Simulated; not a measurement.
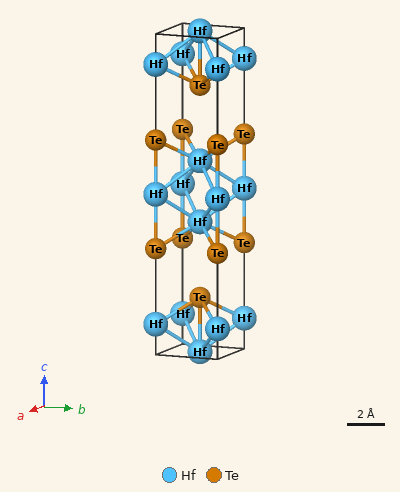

**Figure 1.** The input geometry (ball-and-stick view of the cell 2 times as large as that of the calculation, set on its symmetry axes, seen slightly off an axis). An atom can appear more than once, as a periodic image. Near neighbours in the periodic cell (some may lie outside the picture): Hf has 4 Hf at 3.09 Å and 4 Te at 2.90 Å; Hf has 8 Hf at 3.09 Å and 2 Te at 2.99 Å; Te has 5 Hf at 2.90 to 2.99 Å.

**Geometry relaxation, with input and output: Hf3Te2 (part 1 of 2)**

- system: Hf3Te2 (I4/mmm, 5 atoms in the cell)
- method: DFT LDA, scalar-relativistic, plane waves, PAW, no spin polarisation

The structure derives from a Materials Project entry. It belongs to a series of runs on one base structure; here: volume × 1.02.

Input:
```yaml
crystal:
  lattice:
    - [-1.8289967128, 1.8289967128, 8.8435136374]
    - [1.8289967128, -1.8289967128, 8.8435136374]
    - [1.8289967128, 1.8289967128, -8.8435136374]
  atoms:
    - { symbol: Hf, position: [0.9048032822, 0.9048032822, 0.0] }
    - { symbol: Hf, position: [0.0951967178, 0.0951967178, 0.0] }
    - { symbol: Hf, position: [0.5, 0.5, 0.0] }
    - { symbol: Te, position: [0.3307095762, 0.3307095762, 0.0] }
    - { symbol: Te, position: [0.6692904238, 0.6692904238, 0.0] }
basis:
  ecutwfc: 420
  ecutrho_ratio: 4
kpoints:
  mp_grid: { grid: [10, 10, 10] }
hamiltonian:
  xc: lda
scf:
  occupations: { method: gaussian, width: 0.05 }
output:
  forces: true
  stress: true
  eigenvalues: true
relax:
  f_tol: 0.01
  max_steps: 40
  cell: { stress_tol: 0.1, fix: [volume] }
```

Hardware: 4 threads of Arm Neoverse V2, 24 GiB of memory available, shared host.

Launched with:
```bash
dft run input.yaml --threads 4 --pin off --max-ram 8192MiB --backend cpu --events-out ev --progress --plain --runs-dir out
```

Log:
```
basis.fft_grid_basis auto: the FFT boxes are laid along the combinations [[1, 0, 1], [0, 1, 1], [0, 0, 1]] of the cell's own vectors, 3.658, 3.658 and 9.214 Å long. The dense box has 25×25×64 points. Along the cell's own vectors, as sized, it would have 64×64×64, 6.55 times as many. Of the 16 symmetry operations that the crystal satisfies within crystal.symmetry.tolerance (time reversal apart; of a slab, those that keep its plane) the dense box along the cell's own vectors carries 16, and the one as laid loses 12 of those. basis.fft_grid_basis: typed keeps the cell's own vectors: state it where this run's energies or levels are differenced outside the engine with another run's, or held beside a run that keeps those vectors.
Engine: dft, aarch64-unknown-linux-gnu
Pseudopotentials: kind: paw
Pseudopotential: Hf, paw, valence charge 26, recommended cutoff 420 eV (normal), Hf.paw
Pseudopotential: Te, paw, valence charge 16, recommended cutoff 420 eV (normal), Te.paw
Functional definition: SPW92
  exchange = slater_x
  correlation = pw_c
Crystal: 5 atoms, lattice volume = 118.334 Å³
Basis set: ecut = 420 eV, 2337 PW (Γ), FFT grids on a1+a3, a2+a3, a3
Bands: 66, of which v1, the nominal top of the filled ones, is band 55 counted from 1 (54 counted from 0)
Symmetry: 16 space group operations
Space group: I4/mmm (ITA 139), of the structure as read, at distance tolerance 4.9e-5 Å
k-points: 102 of 1000
Non-local potential: Hf, projectors of the file, l = 0: 3, l = 1: 2, l = 2: 2, l = 3: 3
Non-local potential: Te, projectors of the file, l = 0: 2, l = 1: 2, l = 2: 2, l = 3: 2
PAW form: soft (Blöchl's): semilocal exchange-correlation on the pseudo side does not see the compensation charge
PAW frozen core: Hf, regenerated for the run's functional, and the local potential with it (the file was generated under x = pbe(κ = 0.804, μ = 0.2195149727645171), c = pbe(β = 0.06672455060314922))
PAW frozen core: Te, regenerated for the run's functional, and the local potential with it (the file was generated under x = pbe(κ = 0.804, μ = 0.2195149727645171), c = pbe(β = 0.06672455060314922))
PAW one-centre angular grid: Hf, 590 points (default); XC on 64 Gauss nodes
PAW one-centre angular grid: Te, 590 points (default); XC on 64 Gauss nodes
Initial density: superposition of atomic densities (neutral atoms: chi_scale 0, normalization atom), corrected by the library's trained network
Initial wavefunctions: pseudopotential atomic-orbital guess
Functional: x = slater, c = lda
SCF iter   1: F=—  HF=-60088.168699 eV  |F-HF|=—  |Δ(HF+E_count)|=         —  Δρ=6.10e-3  dr2=1.44e-1  ethr=1.77e-3  ⟨swp⟩=6.0  Hψ=22274  notcnv=0  defer=18
preconditioner: auto → Kerker (q_TF=auto, 2.695 Å⁻¹)  [metal: Δε(μ)=0.025 eV  Ē_g=16.563 eV  σ=0.050 eV  W_gap=0.26  n_scr=42 (ndim 8)  ℏωp=31.3 eV  f_vac=0.006  D(μ)=2.40/eV (n_scr^D=12)]
SCF iter   2: F=—  HF=-60088.157546 eV  |F-HF|=—  |Δ(HF+E_count)|=   1.12e-2  Δρ=3.71e-3  dr2=6.69e-2  ethr=1.31e-4  ⟨swp⟩=1.7  Hψ=7932  notcnv=0  defer=147
SCF iter   3: F=—  HF=-60088.154005 eV  |F-HF|=—  |Δ(HF+E_count)|=   3.54e-3  Δρ=1.45e-3  dr2=1.55e-2  ethr=6.08e-5  ⟨swp⟩=2.0  Hψ=9636  notcnv=0  defer=147
SCF iter   4: F=—  HF=-60088.149231 eV  |F-HF|=—  |Δ(HF+E_count)|=   4.77e-3  Δρ=7.23e-4  dr2=3.16e-3  ethr=1.41e-5  ⟨swp⟩=2.0  Hψ=9594  notcnv=0  defer=147
SCF iter   5: F=—  HF=-60088.148752 eV  |F-HF|=—  |Δ(HF+E_count)|=   4.79e-4  Δρ=3.78e-4  dr2=2.64e-4  ethr=2.88e-6  ⟨swp⟩=2.0  Hψ=7219  notcnv=0  defer=147
SCF iter   6: F=—  HF=-60088.148726 eV  |F-HF|=—  |Δ(HF+E_count)|=   2.68e-5  Δρ=9.51e-5  dr2=2.08e-5  ethr=2.40e-7  ⟨swp⟩=2.0  Hψ=9727  notcnv=0  defer=147
SCF iter   7: F=—  HF=-60088.148714 eV  |F-HF|=—  |Δ(HF+E_count)|=   1.15e-5  Δρ=7.36e-5  dr2=1.05e-5  ethr=1.89e-8  ⟨swp⟩=2.5  Hψ=12339  notcnv=0  defer=215
SCF iter   8: F=—  HF=-60088.148706 eV  |F-HF|=—  |Δ(HF+E_count)|=   7.90e-6  Δρ=2.82e-5  dr2=1.65e-6  ethr=9.53e-9  ⟨swp⟩=2.1  Hψ=11985  notcnv=0  defer=216
SCF iter   9: F=—  HF=-60088.148706 eV  |F-HF|=—  |Δ(HF+E_count)|=   3.37e-7  Δρ=9.52e-6  dr2=1.85e-7  ethr=1.50e-9  ⟨swp⟩=2.0  Hψ=11952  notcnv=0  defer=216
SCF iter  10: F=-60088.148706 eV  HF=-60088.148706 eV  |F-HF|=1.12e-8  |Δ(HF+E_count)|=   4.61e-8  Δρ=2.70e-6  dr2=1.49e-8  ethr=9.09e-11  ⟨swp⟩=9.3  Hψ=27203  notcnv=0
SCF 1 converged in 10 iterations: F = -60088.148706 eV  dr2 = 1.49e-8
  greatest PAW one-centre occupation: 0.999 electrons in one spin orbital (limit 2), on the Te atom at site 4 (counted from 0), in its partial waves of l = 2
relax step   1: F+E_penalty+E_count = -60088.14870576 eV  Δ(F+E_penalty+E_count) = +0.000e0 eV  max|allowed force component| = 1.724e-1 eV/Å  Δτ_max = 0.0000 Å  P = -2.018 GPa  Ω = 118.334 Å³  fix = [volume]  reactions: volume -2.018 GPa  (10 SCF iters, dr2 threshold 1.00e-7 eV, accepted)
Basis set: ecut = 420 eV, 2307 PW (Γ), FFT grids on a1+a3, a2+a3, a3
Initial density: handed on by an earlier stage of this run
Initial wavefunctions: those handed on with the density
iter 1 solved again at ethr=2.08e-4 eV; its pass at ethr=3.10e-3 eV (dr2=2.29e-1 eV) is discarded
SCF iter   1: F=—  HF=-60088.176291 eV  |F-HF|=—  |Δ(HF+E_count)|=         —  Δρ=1.12e-2  dr2=2.28e-1  ethr=2.08e-4  ⟨swp⟩=2.1  Hψ=33207  notcnv=0
preconditioner: auto → LDOS  [metal: Δε(μ)=0.017 eV  Ē_g=16.577 eV  σ=0.050 eV  W_gap=0.18  n_scr=42 (ndim 8)  ℏωp=31.3 eV  f_vac=0.063  D(μ)=1.76/eV (n_scr^D=4)  β→1.0]
SCF iter   2: F=—  HF=-60088.204812 eV  |F-HF|=—  |Δ(HF+E_count)|=   2.85e-2  Δρ=1.15e-2  dr2=3.02e-1  ethr=2.08e-4  ⟨swp⟩=3.6  Hψ=14965  notcnv=0  defer=4
SCF iter   3: F=—  HF=-60088.111738 eV  |F-HF|=—  |Δ(HF+E_count)|=   9.31e-2  Δρ=2.07e-3  dr2=1.68e-2  ethr=2.08e-4  ⟨swp⟩=3.0  Hψ=14328  notcnv=0  defer=387
SCF iter   4: F=—  HF=-60088.109006 eV  |F-HF|=—  |Δ(HF+E_count)|=   2.73e-3  Δρ=8.50e-4  dr2=1.36e-3  ethr=1.53e-5  ⟨swp⟩=2.1  Hψ=10786  notcnv=0  defer=395
SCF iter   5: F=—  HF=-60088.108938 eV  |F-HF|=—  |Δ(HF+E_count)|=   6.76e-5  Δρ=2.21e-4  dr2=4.61e-5  ethr=1.24e-6  ⟨swp⟩=2.0  Hψ=7264  notcnv=0  defer=395
SCF iter   6: F=—  HF=-60088.108926 eV  |F-HF|=—  |Δ(HF+E_count)|=   1.21e-5  Δρ=6.91e-5  dr2=3.89e-6  ethr=4.19e-8  ⟨swp⟩=2.0  Hψ=11961  notcnv=0  defer=395
SCF iter   7: F=—  HF=-60088.108923 eV  |F-HF|=—  |Δ(HF+E_count)|=   3.28e-6  Δρ=2.61e-5  dr2=6.39e-7  ethr=4.55e-10  ⟨swp⟩=10.4  Hψ=33469  notcnv=0
SCF iter   8: F=-60088.108923 eV  HF=-60088.108923 eV  |F-HF|=1.10e-8  |Δ(HF+E_count)|=   2.97e-8  Δρ=6.61e-6  dr2=3.38e-8  ethr=4.55e-10  ⟨swp⟩=4.0  Hψ=23981  notcnv=0
SCF 2 converged in 8 iterations: F = -60088.108923 eV  dr2 = 3.38e-8
relax step   2: F+E_penalty+E_count = -60088.10892307 eV  Δ(F+E_penalty+E_count) = +3.978e-2 eV  max|allowed force component| = 4.614e-1 eV/Å  Δτ_max = 0.1273 Å  P = +2.082 GPa  Ω = 118.334 Å³  fix = [volume]  (8 SCF iters, dr2 threshold 5.00e-7 eV, rejected (line search))
Basis set: ecut = 420 eV, 2321 PW (Γ), FFT grids on a1+a3, a2+a3, a3
iter 1 solved again at ethr=1.07e-4 eV; its pass at ethr=3.10e-3 eV (dr2=1.17e-1 eV) is discarded
SCF iter   1: F=—  HF=-60088.194419 eV  |F-HF|=—  |Δ(HF+E_count)|=         —  Δρ=8.27e-3  dr2=1.25e-1  ethr=1.07e-4  ⟨swp⟩=1.9  Hψ=28099  notcnv=0
preconditioner: auto → LDOS  [metal: Δε(μ)=0.049 eV  Ē_g=16.529 eV  σ=0.050 eV  W_gap=0.49  n_scr=42 (ndim 8)  ℏωp=31.3 eV  f_vac=0.011  D(μ)=1.75/eV (n_scr^D=4)  β→1.0]
SCF iter   2: F=—  HF=-60088.205458 eV  |F-HF|=—  |Δ(HF+E_count)|=   1.10e-2  Δρ=8.43e-3  dr2=1.41e-1  ethr=1.07e-4  ⟨swp⟩=3.2  Hψ=14546  notcnv=0  defer=1
SCF iter   3: F=—  HF=-60088.158209 eV  |F-HF|=—  |Δ(HF+E_count)|=   4.72e-2  Δρ=1.12e-3  dr2=1.99e-3  ethr=1.07e-4  ⟨swp⟩=2.8  Hψ=13739  notcnv=0  defer=134
SCF iter   4: F=—  HF=-60088.157734 eV  |F-HF|=—  |Δ(HF+E_count)|=   4.75e-4  Δρ=2.78e-4  dr2=3.32e-4  ethr=1.81e-6  ⟨swp⟩=2.0  Hψ=12235  notcnv=0  defer=134
SCF iter   5: F=—  HF=-60088.157699 eV  |F-HF|=—  |Δ(HF+E_count)|=   3.55e-5  Δρ=6.82e-5  dr2=1.18e-5  ethr=3.02e-7  ⟨swp⟩=2.4  Hψ=10576  notcnv=0  defer=134
SCF iter   6: F=—  HF=-60088.157696 eV  |F-HF|=—  |Δ(HF+E_count)|=   2.72e-6  Δρ=1.67e-5  dr2=1.88e-7  ethr=1.08e-8  ⟨swp⟩=2.0  Hψ=10396  notcnv=0  defer=134
SCF iter   7: F=—  HF=-60088.157686 eV  |F-HF|=—  |Δ(HF+E_count)|=   9.84e-6  Δρ=7.37e-6  dr2=7.47e-8  ethr=1.71e-10  ⟨swp⟩=2.0  Hψ=12074  notcnv=0  defer=134
SCF iter   8: F=—  HF=-60088.157686 eV  |F-HF|=—  |Δ(HF+E_count)|=   4.13e-8  Δρ=2.53e-6  dr2=3.23e-9  ethr=6.79e-11  ⟨swp⟩=2.0  Hψ=12087  notcnv=0  defer=134
SCF iter   9: F=—  HF=-60088.157686 eV  |F-HF|=—  |Δ(HF+E_count)|=  8.44e-10  Δρ=6.41e-7  dr2=3.35e-10  ethr=2.94e-12  ⟨swp⟩=2.0  Hψ=11759  notcnv=0  defer=134
SCF iter  10: F=-60088.157686 eV  HF=-60088.157686 eV  |F-HF|=1.46e-11  |Δ(HF+E_count)|=  7.28e-11  Δρ=1.57e-7  dr2=1.68e-11  ethr=1.00e-12  ⟨swp⟩=7.8  Hψ=28011  notcnv=0
the search or the solves at the SCF's close seem to have found levels that the self-consistency loop had missed (the run counts 1). By its estimate they hold under 1e-12 electrons; where the run keeps them, the occupations were computed again with them
SCF 3 converged in 10 iterations: F = -60088.157686 eV  dr2 = 1.68e-11
relax step   3: F+E_penalty+E_count = -60088.15768606 eV  Δ(F+E_penalty+E_count) = -8.980e-3 eV  max|allowed force component| = 8.589e-3 eV/Å  Δτ_max = 0.0378 Å  P = -0.844 GPa  Ω = 118.334 Å³  fix = [volume]  reactions: volume -0.844 GPa  (10 SCF iters, accepted)
Initial wavefunctions: pseudopotential atomic-orbital guess (no wavefunctions were taken with the density)
iter 1 solved again at ethr=1.18e-7 eV; its pass at ethr=3.10e-3 eV (dr2=1.30e-4 eV) is discarded
SCF iter   1: F=—  HF=-60088.157682 eV  |F-HF|=—  |Δ(HF+E_count)|=         —  Δρ=7.36e-5  dr2=1.43e-7  ethr=1.18e-7  ⟨swp⟩=4.0  Hψ=41147  notcnv=0
preconditioner: auto → LDOS  [metal: Δε(μ)=0.048 eV  Ē_g=16.540 eV  σ=0.050 eV  W_gap=0.45  n_scr=42 (ndim 8)  ℏωp=31.3 eV  f_vac=0.016  D(μ)=1.52/eV (n_scr^D=4)  β→1.0]
SCF iter   2: F=—  HF=-60088.157677 eV  |F-HF|=—  |Δ(HF+E_count)|=   5.05e-6  Δρ=1.31e-6  dr2=1.69e-9  ethr=1.30e-10  ⟨swp⟩=2.8  Hψ=13532  notcnv=0
SCF iter   3: F=—  HF=-60088.157677 eV  |F-HF|=—  |Δ(HF+E_count)|=   2.12e-9  Δρ=1.70e-6  dr2=2.89e-9  ethr=1.00e-12  ⟨swp⟩=8.0  Hψ=34845  notcnv=0
SCF iter   4: F=—  HF=-60088.157677 eV  |F-HF|=—  |Δ(HF+E_count)|=   4.09e-9  Δρ=2.42e-7  dr2=2.26e-10  ethr=1.53e-12  ⟨swp⟩=3.1  Hψ=13457  notcnv=0
SCF iter   5: F=-60088.157677 eV  HF=-60088.157677 eV  |F-HF|=2.18e-11  |Δ(HF+E_count)|=  6.55e-11  Δρ=4.75e-8  dr2=1.58e-11  ethr=1.00e-12  ⟨swp⟩=4.1  Hψ=22735  notcnv=0
SCF 4 converged in 5 iterations: F = -60088.157677 eV  dr2 = 1.58e-11
relax step   4: F+E_penalty+E_count = -60088.15767738 eV  Δ(F+E_penalty+E_count) = +8.684e-6 eV  max|allowed force component| = 8.605e-3 eV/Å  Δτ_max = 0.0000 Å  P = -0.844 GPa  Ω = 118.334 Å³  fix = [volume]  reactions: volume -0.844 GPa  stress off target by 7.65e-3 GPa on what of the cell is left free  SCF on the basis re-selected at this cell (its energy is not comparable with the rows above)  (5 SCF iters)
```

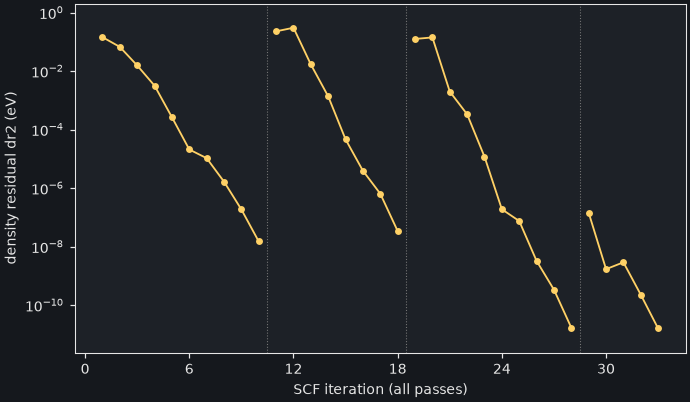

**Figure 2.** Convergence of the self-consistent field: density residual dr2 against the SCF iteration. The dotted lines part the SCF passes of the relaxation: geometry steps, rejected trials and re-solves on a re-selected basis. The passes take 10, 8, 10 and 5 iterations.

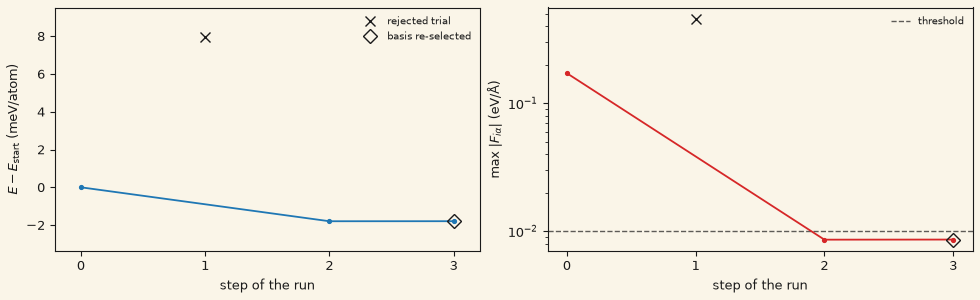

**Figure 3.** Progress of the relaxation, step by step (the first geometry is step 0 here and step 1 in the log).

The LDA fixed-volume relaxation behind this (5 atoms in its input) took 46 s of wall time on 4 threads of Arm Neoverse V2. The machine was shared, so the time is rough. The program was a development build.
